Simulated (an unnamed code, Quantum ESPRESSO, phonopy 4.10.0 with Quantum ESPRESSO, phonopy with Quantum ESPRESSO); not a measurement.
# Dysprosium (P6_3/mmc): what a setting does to phonons from forces

Which setting is enough for the force constants of Dysprosium (P6_3/mmc)?

Main program and level: Quantum ESPRESSO 7.5; DFT PBEsol, scalar-relativistic, plane waves, PseudoDojo norm-conserving, 4f in core pseudopotentials (first level).

**1. The starting structure**

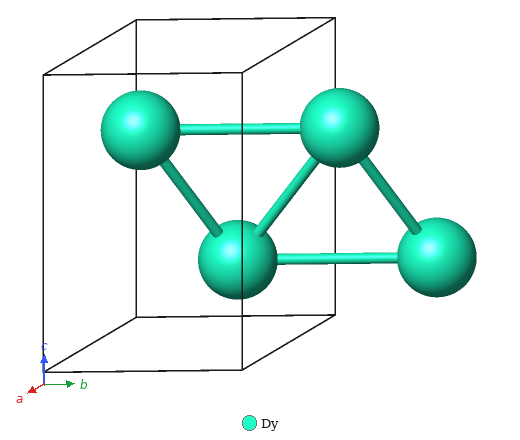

Start, viewed from a free direction; dysprosium teal. 1×2×1 cells are drawn.

**2. A first look**

A cheap run with smearing and empty bands tells whether the crystal has a gap, which sets the smearing width and the k meshes later on.

This step: DFT PBEsol, scalar-relativistic, plane waves, norm-conserving pseudopotentials, 4f in core (unnamed code).

input.yaml reads:

```yaml
crystal:
  lattice:
    - [3.5903, 0.0, 0.0]
    - [-1.79515, 3.10929101, 0.0]
    - [0.0, 0.0, 5.6475]
  atoms:
    - { symbol: Dy, position: [0.33333333, 0.66666667, 0.25] }
    - { symbol: Dy, position: [0.66666667, 0.33333333, 0.75] }
kpoints:
  mp_grid: { grid: [6, 6, 4] }
hamiltonian:
  xc: pbesol
  pseudopotentials:
    kind: nc
    paw: { Dy: "pseudopotentials/pbe/nc/lanthanide_3plus/Dy.nc.paw" }
scf:
  occupations: { method: gaussian, width: 0.1 }
output:
  forces: true
  stress: true
  eigenvalues: true
```

On the command line:

```bash
$ dft run input.yaml --threads 4 --pin off --max-ram 9216MiB --backend cpu --events-out ev --progress --plain --runs-dir out
```

Numbers of over 12 decimals in the logs are rounded to 6 here.

Output:

```text
Warning: <dir> the record states the generating functional pbe (its physics header spells it `PBE`), which answers neither for hamiltonian.xc's functional nor for the pbesol family's — results may be inconsistent (PPs are generated against a specific XC)
Engine: dft, x86_64-unknown-linux-gnu
Pseudopotentials: kind: nc
Pseudopotential: Dy, nc, valence charge 11, recommended cutoff 625.861884 eV (normal), <dir>
Functional definition: PBEsol
  exchange = pbesol_x
  correlation = pbesol_c
Crystal: 2 atoms, lattice volume = 63.045 Å³
Basis set: ecut = 625.861884 eV, 2273 PW (Γ), exchange–correlation on 60×60×96 points (8 copies of the dense FFT grid, shifted against one another)
Bands: 15, of which v1, the nominal top of the filled ones, is band 11 counted from 1 (10 counted from 0)
Symmetry: 24 space group operations
Space group: P63/mmc (ITA 194), of the structure as read, at distance tolerance 4.0e-5 Å
k-points: 21 of 144
[...]
E_xc         = -588.587179
  E_vxc        = -398.973309  (∫ρ·V_xc dr)
  E_ewald      = -1592.689418
  E_smearing   = -0.024534  (= −TS)
  E_closure    = 0.000000  (closes the sum)
  Σ components = -2356.914841   (vs F -2356.914841, Δ=0.00e0)
--- Forces (eV/Å), atoms counted from 1 ---
  atom   1  Dy     0.00000000    -0.00000000     0.00000000
  atom   2  Dy     0.00000000     0.00000000     0.00000000
  max |Σ_I F_I| component: 4.63e-18 eV/Å
--- Stress (GPa, compression-positive) ---
       -1.834404       0.000000       0.000000
        0.000000      -1.834404       0.000000
        0.000000       0.000000      -2.447393
  P = ⅓ Tr σ = -2.0387 GPa (-20.387 kbar)
--- Band table (eV; the first three rows and the last of 21) ---
  k-point 0: bands = [... 7 lower, -12.6271, 5.0578, 7.9796, 11.4533, 11.9757, 11.9757, 12.3013, 12.6719]
  k-point 1: bands = [... 7 lower, -12.6857, 5.5093, 7.6980, 11.0410, 11.8115, 11.8115, 11.8913, 12.3334]
  k-point 2: bands = [... 7 lower, -12.7251, 6.6437, 6.6437, 11.1484, 11.1484, 11.8864, 11.8864, 11.8864]
  k-point 20: bands = [... 7 lower, -12.7564, 9.5814, 9.5814, 9.7932, 9.7932, 10.7501, 10.7501, 13.1197]
[key lines of the parts left out:]
SCF converged after 7 iterations
Free energy (F): -2356.914841 eV
Fermi energy:    10.235597 eV
```

The job ended after 0.84 s (4 threads of Intel Xeon at 2.70GHz, shared host; peak memory 0.32 GiB).

Worked out from the results:

```
pressure          : -2.039 GPa
volume per atom   : 31.52 Å³
gap on the k-mesh : 0 eV
```

No gap opens on this mesh, so smearing is kept; the start stands at -2.0 GPa.

**3. The level's own cell, Quantum ESPRESSO PBEsol**

A level has its own equilibrium cell, which is sought here. Plane waves with 4f in core potentials: the basis doesn't move with the atoms and converges with the cutoff.

This step: DFT PBEsol, scalar-relativistic, plane waves, PseudoDojo norm-conserving, 4f in core pseudopotentials (Quantum ESPRESSO 7.5).

relax.py reads:

```python
import os
import numpy as np
from ase.io import read, write
from ase.calculators.espresso import Espresso, EspressoProfile
from ase.constraints import FixSymmetry
from ase.optimize import BFGS
from ase.filters import FrechetCellFilter

def calculator(label):
    return Espresso(profile=EspressoProfile(command='mpirun -n 4 pw.x -nk 4', pseudo_dir=os.path.abspath('pseudo')), directory=label,
                    pseudopotentials={'Dy': 'Dy.upf'}, kpts=(15, 15, 8),
                    input_data=dict(ecutwfc=48.0, ecutrho=192.0, occupations='smearing', smearing='fd', degauss=0.00735, conv_thr=1e-10,
                                    mixing_beta=0.7, electron_maxstep=200, tprnfor=True, tstress=True, disk_io='none', input_dft='pbesol'))

atoms = read('POSCAR')
atoms.set_constraint(FixSymmetry(atoms, symprec=1e-3))
atoms.calc = calculator('relax')
opt = BFGS(FrechetCellFilter(atoms), trajectory='relax.traj')
if not opt.run(fmax=0.002, steps=80):
    raise RuntimeError('relaxation not converged')
print('cell', atoms.cell.cellpar().round(4), 'volume per atom', round(atoms.get_volume() / len(atoms), 4))
```

POSCAR reads:

```
Dy
 1.0000000000000000
     3.5903000000000000    0.0000000000000000    0.0000000000000000
    -1.7951500000000000    3.1092910100000002    0.0000000000000000
     0.0000000000000000    0.0000000000000000    5.6475000000000000
 Dy 
   2
Direct
  0.3333333300000000  0.6666666700000001  0.2500000000000000
  0.6666666700000000  0.3333333300000000  0.7500000000000000
```

On the command line:

```bash
$ python relax.py
```

Output:

```text
[clock times left out]
Step          Energy          fmax
BFGS:    0    -2357.060247        0.475264
BFGS:    1    -2357.067779        0.394722
BFGS:    2    -2357.084120        0.024466
BFGS:    3    -2357.084165        0.010622
BFGS:    4    -2357.084169        0.008925
BFGS:    5    -2357.084184        0.002382
BFGS:    6    -2357.084181        0.000520
cell [  3.5244   3.5244   5.5425  90.      90.     120.    ] volume per atom 29.8112
```

Step by step:

| step | energy less that of the first step (eV) | volume (Å³) |
| --- | --- | --- |
| 1 | 0.0000 | 63.04 |
| 2 | -0.0075 | 62.45 |
| 3 | -0.0239 | 59.55 |
| 4 | -0.0239 | 59.63 |
| 5 | -0.0239 | 59.64 |
| 6 | -0.0239 | 59.63 |
| 7 | -0.0239 | 59.62 |

| conventional cell, symmetrised | before | after | change |
| --- | --- | --- | --- |
| a (Å) | 3.590 | 3.524 | -1.8 % |
| b (Å) | 3.590 | 3.524 | -1.8 % |
| c (Å) | 5.647 | 5.543 | -1.9 % |
| volume (Å³/atom) | 31.52 | 29.81 | -5.4 % |

The relaxed structure:

```
CELL_PARAMETERS angstrom
3.52441 0.00000 0.00000
-1.76220 3.05223 0.00000
0.00000 0.00000 5.54250
ATOMIC_POSITIONS crystal
Dy 0.33333 0.66667 0.25000
Dy 0.66667 0.33333 0.75000
```

Numbers from this step:

```
volume per atom : 29.81 Å³
```

The cutoff is raised for this step, since the stress converges more slowly than the forces and a low one would shrink the cell.

**4. Displaced cells, shift 0.02 Å**

At the zone centre all cells move alike, so single atoms of the unit cell are moved, by 0.02 Å along the few directions that symmetry leaves unlike.

forces.py reads:

```python
import os
import numpy as np
from ase.io import read, write
from ase.calculators.espresso import Espresso, EspressoProfile
from glob import glob

def calculator(label):
    return Espresso(profile=EspressoProfile(command='mpirun -n 4 pw.x -nk 4', pseudo_dir=os.path.abspath('pseudo')), directory=label,
                    pseudopotentials={'Dy': 'Dy.upf'}, kpts=(15, 15, 8),
                    input_data=dict(ecutwfc=38.0, ecutrho=152.0, occupations='smearing', smearing='fd', degauss=0.00735, conv_thr=1e-10,
                                    mixing_beta=0.7, electron_maxstep=200, tprnfor=True, tstress=False, disk_io='none', input_dft='pbesol'))

forces = []
for name in sorted(glob('POSCAR-*')):
    atoms = read(name, format='vasp')
    atoms.calc = calculator(name.replace('POSCAR', 'disp'))
    forces.append(atoms.get_forces())
    print(name, 'energy', round(atoms.get_potential_energy(), 6), 'eV  largest force', round(float(abs(forces[-1]).max()), 5), 'eV/A', flush=True)
np.save('forces.npy', np.array(forces))
```

POSCAR reads:

```
Dy
 1.0000000000000000
     3.5244087687529784    0.0000000000000000    0.0000000000000000
    -1.7622043843764892    3.0522275270607140    0.0000000000000000
     0.0000000000000000    0.0000000000000000    5.5425045999999991
 Dy 
   2
Direct
  0.3333333333333333  0.6666666666666666  0.2500000000000000
  0.6666666666666666  0.3333333333333333  0.7499999999999999
```

displace.py reads:

```python
import phonopy
from phonopy.interface.calculator import read_crystal_structure, write_supercells_with_displacements

cell, info = read_crystal_structure('POSCAR', interface_mode='vasp')
ph = phonopy.Phonopy(cell, supercell_matrix=[1, 1, 1], primitive_matrix='P')
ph.generate_displacements(distance=0.02)
write_supercells_with_displacements('vasp', ph.supercell, ph.supercells_with_displacements)
ph.save('phonopy_disp.yaml')
print(len(ph.supercells_with_displacements), 'displaced supercells of', len(ph.supercell), 'atoms')
```

On the command line:

```bash
$ python displace.py
$ python forces.py
```

Output:

```text
POSCAR-001 energy -2357.006469 eV  largest force 0.05984 eV/A
```

The largest force component is 0.060 eV/Å.

**5. Force constants by phonopy, shift 0.02 Å**

Forces over shifts give the constants, symmetry fills in the rest, and the drift of the forces is removed so that the acoustic modes vanish at Γ.

phonons.py reads:

```python
import numpy as np
import phonopy

ph = phonopy.load('phonopy_disp.yaml', produce_fc=False, is_nac=False)
f = np.load('forces.npy')
ph.forces = f - f.mean(axis=1, keepdims=True)
ph.produce_force_constants()
ph.symmetrize_force_constants()
ph.run_qpoints([[0, 0, 0]])
print('THz', np.round(ph.qpoints.frequencies[0], 3))
ph.set_irreps([0, 0, 0], degeneracy_tolerance=0.05)
ph.show_irreps()
```

On the command line:

```bash
$ python phonons.py
```

Output:

```text
THz [0.    0.    0.    1.894 1.894 3.266]

-------------------------------
  Irreducible representations
-------------------------------
q-point: [0. 0. 0.]
Point group: 6/mmm
Point group at q-point: 6/mmm

Original rotation matrices:

     1         2         3         4         5         6
 --------  --------  --------  --------  --------  --------
  1  0  0  -1  0  0   1 -1  0  -1  1  0   0 -1  0   0  1  0
  0  1  0   0 -1  0   1  0  0  -1  0  0   1 -1  0  -1  1  0
  0  0  1   0  0 -1   0  0  1   0  0 -1   0  0  1   0  0 -1

     7         8         9        10        11        12
 --------  --------  --------  --------  --------  --------
 -1  0  0   1  0  0  -1  1  0   1 -1  0   0  1  0   0 -1  0
  0 -1  0   0  1  0  -1  0  0   1  0  0  -1  1  0   1 -1  0
  0  0  1   0  0 -1   0  0  1   0  0 -1   0  0  1   0  0 -1

    13        14        15        16        17        18
 --------  --------  --------  --------  --------  --------
  0 -1  0   0  1  0  -1  0  0   1  0  0  -1  1  0   1 -1  0
 -1  0  0   1  0  0  -1  1  0   1 -1  0   0  1  0   0 -1  0
  0  0 -1   0  0  1   0  0 -1   0  0  1   0  0 -1   0  0  1

    19        20        21        22        23        24
 --------  --------  --------  --------  --------  --------
  0  1  0   0 -1  0   1  0  0  -1  0  0   1 -1  0  -1  1  0
  1  0  0  -1  0  0   1 -1  0  -1  1  0   0 -1  0   0  1  0
  0  0 -1   0  0  1   0  0 -1   0  0  1   0  0 -1   0  0  1

Transformation matrix:

 1.000  0.000  0.000
 0.000  1.000  0.000
 0.000  0.000  1.000

Rotation matrices after transformation matrix:

     E         i        C6        S3        C3        S6
 --------  --------  --------  --------  --------  --------
  1  0  0  -1  0  0   1 -1  0  -1  1  0   0 -1  0   0  1  0
  0  1  0   0 -1  0   1  0  0  -1  0  0   1 -1  0  -1  1  0
  0  0  1   0  0 -1   0  0  1   0  0 -1   0  0  1   0  0 -1

    C2        sgh       C3        S6        C6        S3
 --------  --------  --------  --------  --------  --------
 -1  0  0   1  0  0  -1  1  0   1 -1  0   0  1  0   0 -1  0
  0 -1  0   0  1  0  -1  0  0   1  0  0  -1  1  0   1 -1  0
  0  0  1   0  0 -1   0  0  1   0  0 -1   0  0  1   0  0 -1

   C2''       sgv       C2'       sgd      C2''       sgv
 --------  --------  --------  --------  --------  --------
  0 -1  0   0  1  0  -1  0  0   1  0  0  -1  1  0   1 -1  0
 -1  0  0   1  0  0  -1  1  0   1 -1  0   0  1  0   0 -1  0
  0  0 -1   0  0  1   0  0 -1   0  0  1   0  0 -1   0  0  1

    C2'       sgd      C2''       sgv       C2'       sgd
 --------  --------  --------  --------  --------  --------
  0  1  0   0 -1  0   1  0  0  -1  0  0   1 -1  0  -1  1  0
  1  0  0  -1  0  0   1 -1  0  -1  1  0   0 -1  0   0  1  0
  0  0 -1   0  0  1   0  0 -1   0  0  1   0  0 -1   0  0  1

Character table:

  1 (  -0.000): Not found. Try adjusting tolerance value in IRREPS.
    ( 3,   0.0) ( 3, 180.0) ( 2,   0.0) ( 2, 180.0) ( 0,   0.0) ( 0,   0.0)
    ( 1, 180.0) ( 1,   0.0) ( 0,   0.0) ( 0,   0.0) ( 2,   0.0) ( 2, 180.0)
    ( 1, 180.0) ( 1,   0.0) ( 1, 180.0) ( 1,   0.0) ( 1, 180.0) ( 1,   0.0)
    ( 1, 180.0) ( 1,   0.0) ( 1, 180.0) ( 1,   0.0) ( 1, 180.0) ( 1,   0.0)

  4 (   1.894): E2g
    ( 2,   0.0) ( 2,   0.0) ( 1, 180.0) ( 1, 180.0) ( 1, 180.0) ( 1, 180.0)
    ( 2,   0.0) ( 2,   0.0) ( 1, 180.0) ( 1, 180.0) ( 1, 180.0) ( 1, 180.0)
    ( 0,   0.0) ( 0,   0.0) ( 0,   0.0) ( 0,   0.0) ( 0,   0.0) ( 0,   0.0)
    ( 0,   0.0) ( 0,   0.0) ( 0,   0.0) ( 0,   0.0) ( 0,   0.0) ( 0,   0.0)

  6 (   3.266): B1g
    ( 1,   0.0) ( 1,   0.0) ( 1, 180.0) ( 1, 180.0) ( 1,   0.0) ( 1,   0.0)
    ( 1, 180.0) ( 1, 180.0) ( 1,   0.0) ( 1,   0.0) ( 1, 180.0) ( 1, 180.0)
    ( 1, 180.0) ( 1, 180.0) ( 1,   0.0) ( 1,   0.0) ( 1, 180.0) ( 1, 180.0)
    ( 1,   0.0) ( 1,   0.0) ( 1, 180.0) ( 1, 180.0) ( 1,   0.0) ( 1,   0.0)
```

Numbers from this step:

| Item | Value |
| --- | --- |
| highest optical zone-centre mode (no LO-TO term) | 108.9 cm⁻¹ |
| lowest optical zone-centre mode | 63.19 cm⁻¹ |

No LO-TO term; unit eigenvectors of the mass-weighted matrix. Modes at Γ:

| mode | frequency (cm⁻¹) |
| --- | --- |
| 1 | 0.0 |
| 2 | 0.0 |
| 3 | 0.0 |
| 4 | 63.2 |
| 5 | 63.2 |
| 6 | 108.9 |

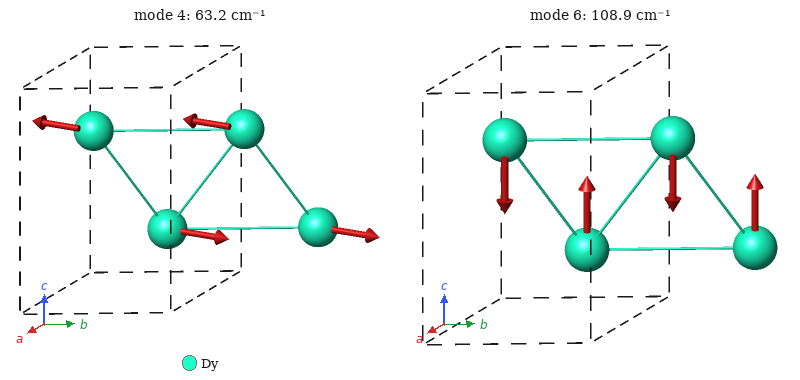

Displacement patterns of modes 4 and 6 at Γ; arrows are exaggerated. 1×2×1 cells are drawn.

The lowest optical mode at Γ lies at 63 cm⁻¹.

**6. Forces on displaced atoms, shift 0.001 Å**

A small shift can drown in the noise of the forces and a large one picks up anharmonic terms, so the shift is scanned.

forces.py is that of step 4.

POSCAR is that of step 4.

displace.py: that of step 4 with these lines changed.

```diff
@@ -5,3 +5,3 @@
 ph = phonopy.Phonopy(cell, supercell_matrix=[1, 1, 1], primitive_matrix='P')
-ph.generate_displacements(distance=0.02)
+ph.generate_displacements(distance=0.001)
 write_supercells_with_displacements('vasp', ph.supercell, ph.supercells_with_displacements)
```

On the command line:

```bash
$ python displace.py
$ python forces.py
```

Output:

```text
POSCAR-001 energy -2357.007041 eV  largest force 0.00297 eV/A
```

The largest force component is 0.0030 eV/Å; forces this small want a tight SCF.

**7. From forces to phonons, shift 0.001 Å**

phonons.py is that of step 5.

On the command line:

```bash
$ python phonons.py
```

Output:

```text
THz [0.    0.    0.    1.894 1.894 3.254]

-------------------------------
  Irreducible representations
-------------------------------
q-point: [0. 0. 0.]
Point group: 6/mmm
Point group at q-point: 6/mmm

Original rotation matrices:

     1         2         3         4         5         6
 --------  --------  --------  --------  --------  --------
  1  0  0  -1  0  0   1 -1  0  -1  1  0   0 -1  0   0  1  0
  0  1  0   0 -1  0   1  0  0  -1  0  0   1 -1  0  -1  1  0
  0  0  1   0  0 -1   0  0  1   0  0 -1   0  0  1   0  0 -1

     7         8         9        10        11        12
 --------  --------  --------  --------  --------  --------
[...]
13        14        15        16        17        18
 --------  --------  --------  --------  --------  --------
[...]
19        20        21        22        23        24
[...]
Transformation matrix:

 1.000  0.000  0.000
 0.000  1.000  0.000
 0.000  0.000  1.000

Rotation matrices after transformation matrix:

     E         i        C6        S3        C3        S6
[...]
C2        sgh       C3        S6        C6        S3
[...]
C2''       sgv       C2'       sgd      C2''       sgv
 --------  --------  --------  --------  --------  --------
[...]
C2'       sgd      C2''       sgv       C2'       sgd
 --------  --------  --------  --------  --------  --------
[...]
1  0  0  -1  0  0   1 -1  0  -1  1  0   0 -1  0   0  1  0
  0  0 -1   0  0  1   0  0 -1   0  0  1   0  0 -1   0  0  1

Character table:

  1 (  -0.000): Not found. Try adjusting tolerance value in IRREPS.
    ( 3,   0.0) ( 3, 180.0) ( 2,   0.0) ( 2, 180.0) ( 0,   0.0) ( 0,   0.0)
    ( 1, 180.0) ( 1,   0.0) ( 0,   0.0) ( 0,   0.0) ( 2,   0.0) ( 2, 180.0)
    ( 1, 180.0) ( 1,   0.0) ( 1, 180.0) ( 1,   0.0) ( 1, 180.0) ( 1,   0.0)
[...]
4 (   1.894): E2g
[...]
6 (   3.254): B1g
[...]
( 1, 180.0) ( 1, 180.0) ( 1,   0.0) ( 1,   0.0) ( 1, 180.0) ( 1, 180.0)
    ( 1,   0.0) ( 1,   0.0) ( 1, 180.0) ( 1, 180.0) ( 1,   0.0) ( 1,   0.0)
```

The highest optical mode goes from 108.9 cm⁻¹ in the first run to 108.5 cm⁻¹ in the same cell.

**8. The two compared: Quantum ESPRESSO PBEsol PseudoDojo 38 (own cell), shift 0.02 A and Quantum ESPRESSO PBEsol PseudoDojo 38, shift 0.001 A**

Modes are matched by rank at each shared wavevector, so modes of unlike symmetry can be paired where their order differs.

Worked out from the results:

- root-mean-square difference: 0.24 cm⁻¹
- largest difference: 0.41 cm⁻¹

Mode numbers are those of the first run; the acoustic modes at Γ are left out. Frequencies side by side, by row:

| q (reciprocal lattice) | mode | Quantum ESPRESSO PBEsol PseudoDojo 38 (own cell), shift 0.02 A (cm⁻¹) | Quantum ESPRESSO PBEsol PseudoDojo 38, shift 0.001 A (cm⁻¹) |
| --- | --- | --- | --- |
| 0 0 0 | 4 | 63.19 | 63.19 |
| 0 0 0 | 5 | 63.19 | 63.19 |
| 0 0 0 | 6 | 108.9 | 108.5 |

The largest difference on the solved modes is 0.41 cm⁻¹, 0.38 % of the first level's highest frequency.

**9. Displaced cells, shift 0.005 Å**

forces.py is that of step 6.

POSCAR is that of step 6.

displace.py: that of step 6 with these lines changed.

```diff
@@ -5,3 +5,3 @@
 ph = phonopy.Phonopy(cell, supercell_matrix=[1, 1, 1], primitive_matrix='P')
-ph.generate_displacements(distance=0.001)
+ph.generate_displacements(distance=0.005)
 write_supercells_with_displacements('vasp', ph.supercell, ph.supercells_with_displacements)
```

On the command line:

```bash
$ python displace.py
$ python forces.py
```

Output:

```text
POSCAR-001 energy -2357.007006 eV  largest force 0.01497 eV/A
```

The largest force component is 0.015 eV/Å.

**10. From forces to phonons, shift 0.005 Å**

phonons.py is that of step 7.

On the command line:

```bash
$ python phonons.py
```

Output:

```text
THz [0.    0.    0.    1.894 1.894 3.266]

-------------------------------
  Irreducible representations
-------------------------------
q-point: [0. 0. 0.]
Point group: 6/mmm
Point group at q-point: 6/mmm

Original rotation matrices:

     1         2         3         4         5         6
 --------  --------  --------  --------  --------  --------
  1  0  0  -1  0  0   1 -1  0  -1  1  0   0 -1  0   0  1  0
  0  1  0   0 -1  0   1  0  0  -1  0  0   1 -1  0  -1  1  0
  0  0  1   0  0 -1   0  0  1   0  0 -1   0  0  1   0  0 -1

     7         8         9        10        11        12
 --------  --------  --------  --------  --------  --------
[...]
13        14        15        16        17        18
 --------  --------  --------  --------  --------  --------
[...]
19        20        21        22        23        24
[...]
Transformation matrix:

 1.000  0.000  0.000
 0.000  1.000  0.000
 0.000  0.000  1.000

Rotation matrices after transformation matrix:

     E         i        C6        S3        C3        S6
[...]
C2        sgh       C3        S6        C6        S3
[...]
C2''       sgv       C2'       sgd      C2''       sgv
 --------  --------  --------  --------  --------  --------
[...]
C2'       sgd      C2''       sgv       C2'       sgd
 --------  --------  --------  --------  --------  --------
[...]
1  0  0  -1  0  0   1 -1  0  -1  1  0   0 -1  0   0  1  0
  0  0 -1   0  0  1   0  0 -1   0  0  1   0  0 -1   0  0  1

Character table:

  1 (  -0.000): Not found. Try adjusting tolerance value in IRREPS.
    ( 3,   0.0) ( 3, 180.0) ( 2,   0.0) ( 2, 180.0) ( 0,   0.0) ( 0,   0.0)
    ( 1, 180.0) ( 1,   0.0) ( 0,   0.0) ( 0,   0.0) ( 2,   0.0) ( 2, 180.0)
    ( 1, 180.0) ( 1,   0.0) ( 1, 180.0) ( 1,   0.0) ( 1, 180.0) ( 1,   0.0)
[...]
4 (   1.894): E2g
[...]
6 (   3.266): B1g
[...]
( 1, 180.0) ( 1, 180.0) ( 1,   0.0) ( 1,   0.0) ( 1, 180.0) ( 1, 180.0)
    ( 1,   0.0) ( 1,   0.0) ( 1, 180.0) ( 1, 180.0) ( 1,   0.0) ( 1,   0.0)
```

The highest optical mode goes from 108.9 cm⁻¹ in the first run to 109.0 cm⁻¹ in the same cell.

(Part 1 of 2 ends here.)

[Host names and launcher messages were left out of these logs when they were recorded.]

[Logs are printed without paths, hosts, clocks, repeated set-up lines and the standing remarks that a program may print on its own settings, such as how far it seeks lower states.]

[Hosts, paths, dates, database ids (printed as entryN), source tags and the programs' standing remarks are cut or masked in the printed files.]
